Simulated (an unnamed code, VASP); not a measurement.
**TiO2 in two plane-wave programs**

One calculation is typed for both programs; each brings its own data sets. How far apart do they land? Valence electrons are named where the data sets of a main pair hold unlike numbers.

Method: plane waves, with VASP 6.6.1 beside it; band structure at LDA, in the unnamed code.

## 1. Starting point

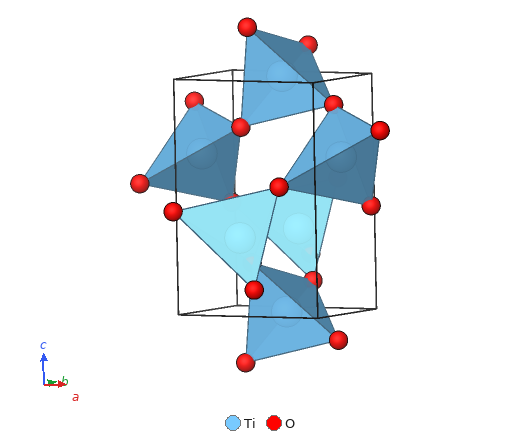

The cell as given, from a free direction (titanium blue, oxygen red). Some periodic images of atoms are drawn too.

## 2. The unnamed code: band structure, LDA

The unnamed code runs on its default PAW (the set named soft_2) files.

Levels along a path test the potential and the projectors away from the mesh points.

input.yaml reads:

```yaml
crystal:
  lattice:
    - [5.291, 0.0, 0.0]
    - [-2.6455, 4.5821404114, 0.0]
    - [0.0, 0.0, 6.133]
  atoms:
    - { symbol: Ti, position: [0.453, 0.0, 0.3333333333] }
    - { symbol: Ti, position: [0.0, 0.453, 0.6666666667] }
    - { symbol: Ti, position: [0.547, 0.547, 0.0] }
    - { symbol: O, position: [0.408, 0.303, 0.215] }
    - { symbol: O, position: [0.697, 0.105, 0.5483333333] }
    - { symbol: O, position: [0.895, 0.592, 0.8816666667] }
    - { symbol: O, position: [0.303, 0.408, 0.785] }
    - { symbol: O, position: [0.105, 0.697, 0.4516666667] }
    - { symbol: O, position: [0.592, 0.895, 0.1183333333] }
hamiltonian:
  xc: lda
  pseudopotentials: { kind: paw }
kpoints:
  mp_grid: { grid: [3, 3, 4] }
  band_path:
    path:
      - [0.0, 0.0, 0.0]
      - [0.14286, 0.0, 0.0]
      - [0.28571, 0.0, 0.0]
      - [0.5, 0.0, 0.0]
      - [0.47619, 0.04762, 0.0]
      - [0.40476, 0.19048, 0.0]
      - [0.35714, 0.28571, 0.0]
      - [0.28571, 0.28571, 0.0]
      - [0.19048, 0.19048, 0.0]
      - [0.04762, 0.04762, 0.0]
      - [0.0, 0.0, 0.0]
      - [0.0, 0.0, 0.14286]
      - [0.0, 0.0, 0.35714]
      - [0.0, 0.0, 0.5]
      - [0.14286, 0.0, 0.5]
      - [0.28571, 0.0, 0.5]
      - [0.5, 0.0, 0.5]
      - [0.47619, 0.04762, 0.5]
      - [0.40476, 0.19048, 0.5]
      - [0.35714, 0.28571, 0.5]
      - [0.33333, 0.33333, 0.5]
      - [0.19048, 0.19048, 0.5]
      - [0.09524, 0.09524, 0.5]
      - [0.5, 0.0, 0.5]
      - [0.5, 0.0, 0.35714]
      - [0.5, 0.0, 0.14286]
      - [0.5, 0.0, 0.0]
      - [0.33333, 0.33333, 0.14286]
      - [0.33333, 0.33333, 0.28571]
      - [0.33333, 0.33333, 0.5]
    npoints: 1
scf:
  occupations: { method: gaussian, width: 0.01 }
  n_extra_bands: 10
output:
  forces: true
  stress: true
  eigenvalues: true
  write_density: true
  write_potential: true
  elf: true
  volumetric_format: npy
```

On the command line:

```bash
$ dft run input.yaml --threads 4 --pin off --max-ram 9216MiB --backend cpu --events-out ev --progress --plain --runs-dir out
```

Numbers of over 12 decimals in the logs are rounded to 6 here.

Log:

```text
scf.n_extra_bands = 10 over 36 filled bands (N_el = 72.0): the run solves 46 bands
Engine: dft, aarch64-unknown-linux-gnu
Pseudopotentials: kind: paw
Pseudopotential: Ti, paw, valence charge 12, recommended cutoff 420 eV (normal), Ti.paw
Pseudopotential: O, paw, valence charge 6, recommended cutoff 420 eV (normal), O.paw
Functional definition: SPW92
  exchange = slater_x
  correlation = pw_c
Crystal: 9 atoms, lattice volume = 148.689 Å³
Basis set: ecut = 420 eV, 2943 PW (Γ)
Bands: 46, of which v1, the nominal top of the filled ones, is band 36 counted from 1 (35 counted from 0)
Symmetry: 6 space group operations
Space group: P3121 (ITA 152), of the structure as read, at distance tolerance 5.3e-5 Å
k-points: 10 of 36 (time reversal used)
Non-local potential: Ti, projectors of the file, l = 0: 3, l = 1: 2, l = 2: 3, l = 3: 1
Non-local potential: O, projectors of the file, l = 0: 2, l = 1: 2, l = 2: 1
PAW form: soft (Blöchl's): semilocal exchange-correlation on the pseudo side does not see the compensation charge
PAW frozen core: Ti, regenerated for the run's functional, and the local potential with it (the file was generated under x = pbe(κ = 0.804, μ = 0.219515), c = pbe(β = 0.066725))
PAW frozen core: O, regenerated for the run's functional, and the local potential with it (the file was generated under x = pbe(κ = 0.804, μ = 0.219515), c = pbe(β = 0.066725))
PAW one-centre angular grid: Ti, 590 points (default); XC on 64 Gauss nodes
PAW one-centre angular grid: O, 110 points (default); XC on 64 Gauss nodes
Initial density: superposition of atomic densities (neutral atoms: chi_scale 0, normalization atom), corrected by the library's trained network
Initial wavefunctions: pseudopotential atomic-orbital guess
Functional: x = slater, c = lda
SCF iter   1: F=—  HF=-10693.398339 eV  |F-HF|=—  |Δ(HF+E_count)|=         —  Δρ=1.56e-2  dr2=3.49e-1  ethr=1.77e-3  ⟨swp⟩=5.6  Hψ=1814  notcnv=0
preconditioner: auto → Resta (q_TF=auto, 2.418 Å⁻¹)  ε∞=5.4  [insulator: Δε(μ)=3.568 eV  Ē_g=10.077 eV  σ=0.010 eV  W_gap=1.00  n_scr=28 (ndim 8)  ℏωp=21.1 eV  f_vac=0.244  D(μ)=0.00/eV (n_scr^D=0)  ε∞_Penn≈5.4]
SCF iter   2: F=—  HF=-10693.346868 eV  |F-HF|=—  |Δ(HF+E_count)|=   5.15e-2  Δρ=9.65e-3  dr2=1.05e-1  ethr=4.85e-4  ⟨swp⟩=2.2  Hψ=809  notcnv=0  defer=27
SCF iter   3: F=—  HF=-10693.326309 eV  |F-HF|=—  |Δ(HF+E_count)|=   2.06e-2  Δρ=2.72e-3  dr2=7.92e-3  ethr=1.45e-4  ⟨swp⟩=2.2  Hψ=688  notcnv=0  defer=27
SCF iter   4: F=—  HF=-10693.324189 eV  |F-HF|=—  |Δ(HF+E_count)|=   2.12e-3  Δρ=5.69e-4  dr2=5.11e-4  ethr=1.10e-5  ⟨swp⟩=3.3  Hψ=882  notcnv=0  defer=27
SCF iter   5: F=—  HF=-10693.324137 eV  |F-HF|=—  |Δ(HF+E_count)|=   5.18e-5  Δρ=1.47e-4  dr2=3.89e-5  ethr=7.09e-7  ⟨swp⟩=2.0  Hψ=686  notcnv=0  defer=27
SCF iter   6: F=—  HF=-10693.324139 eV  |F-HF|=—  |Δ(HF+E_count)|=   2.29e-6  Δρ=7.27e-5  dr2=7.56e-6  ethr=5.41e-8  ⟨swp⟩=2.7  Hψ=887  notcnv=0  defer=27
SCF iter   7: F=—  HF=-10693.324138 eV  |F-HF|=—  |Δ(HF+E_count)|=   6.68e-7  Δρ=1.64e-5  dr2=4.29e-7  ethr=1.05e-8  ⟨swp⟩=2.6  Hψ=731  notcnv=0  defer=27
SCF iter   8: F=-10693.324138 eV  HF=-10693.324138 eV  |F-HF|=5.28e-11  |Δ(HF+E_count)|=   4.27e-8  Δρ=2.33e-6  dr2=1.90e-8  ethr=1.39e-10  ⟨swp⟩=13.6  Hψ=2969  notcnv=0
SCF 1 converged in 8 iterations: F = -10693.324138 eV  dr2 = 1.90e-8
  greatest PAW one-centre occupation: 0.999 electrons in one spin orbital (limit 2), on the Ti atom at site 0 (counted from 0), in its partial waves of l = 0
NSCF: frozen V_eff on 30 k-points
SCF converged after 8 iterations
Free energy (F): -10693.324138 eV
Harris-Foulkes:  -10693.324138 eV  (|F-HF|=5.28e-11)
Internal energy: -10693.324138 eV  (E = F + TS)
E sigma→0 (E₀):  -10693.324138 eV
Fermi energy:    3.812921 eV
--- Per-component energies (eV) ---
  E_band       = -992.592626
  E_kinetic    = 1863.883238
  E_local      = -7237.235344  (includes V_loc(G=0)·N_el)
  E_nonlocal   = 323.241014
  E_hartree    = 2854.141830
  E_xc         = -722.812499
  E_vxc        = -921.467291  (∫ρ·V_xc dr)
  E_paw        = -3875.761329  (= ΣΔE_a)
  E_vpaw       = -729.316325  (= ΣTr[D̂ρ^β])
  E_aug_tail   = 0.015291  (compensation charges beyond the density's cutoff)
  E_ewald      = -3900.355720
  E_core_change = 1.559380  (= ΣΔE_core)
  E_smearing   = -0.000000  (= −TS)
  E_closure    = -0.000000  (closes the sum)
  Σ components = -10693.324138   (vs F -10693.324138, Δ=0.00e0)
--- Forces (eV/Å), atoms counted from 1 ---
  atom   1  Ti    -1.99075688     0.00000000    -0.00000000
  atom   2  Ti     0.99537844    -1.72404603     0.00000000
  atom   3  Ti     0.99537844     1.72404603     0.00000000
  atom   4  O      0.58313987    -1.24139039     1.13866478
  atom   5  O      0.78350568     1.12570914     1.13866478
  atom   6  O     -1.36664555     0.11568125     1.13866478
  atom   7  O     -1.36664555    -0.11568125    -1.13866478
  atom   8  O      0.58313987     1.24139039    -1.13866478
  atom   9  O      0.78350568    -1.12570914    -1.13866478
  max |Σ_I F_I| component: 4.44e-16 eV/Å
--- Stress (GPa, compression-positive) ---
       -1.598568       0.000000      -0.000000
        0.000000      -1.598568       0.000000
       -0.000000       0.000000       2.552312
  P = ⅓ Tr σ = -0.2149 GPa (-2.149 kbar)
--- Band table (eV; the first three rows and the last of 10) ---
  k-point 0: bands = [... 32 lower, 1.2546, 1.6747, 1.7009, 1.7009, 5.6959, 6.2356, 6.2356, 6.6706, ... 6 higher]
  k-point 1: bands = [... 32 lower, 1.2845, 1.7481, 1.7610, 1.8247, 5.8691, 5.9059, 6.3930, 6.5116, ... 6 higher]
  k-point 2: bands = [... 32 lower, 1.2658, 1.8121, 1.8121, 1.9299, 5.7510, 6.2198, 6.2198, 6.3932, ... 6 higher]
  k-point 9: bands = [... 32 lower, 1.1264, 1.5517, 1.5517, 1.7001, 6.4172, 6.4172, 6.5229, 6.7717, ... 6 higher]
```

The job ended after 5.1 s (4 threads of Arm Neoverse V1, shared host; peak memory 0.52 GiB; 19 s of CPU time).

(Continued in part 2 of 2.)

[Lines on the potential files, build, host, timing and source positions are cut from VASP's logs without a mark.]

[Logs are printed without paths, hosts, clocks, repeated set-up lines and the standing remarks that a program may print on its own settings, such as how far it seeks lower states.]

[Hosts, paths, dates, database ids (printed as entryN), source tags and the programs' standing remarks are cut or masked in the printed files.]
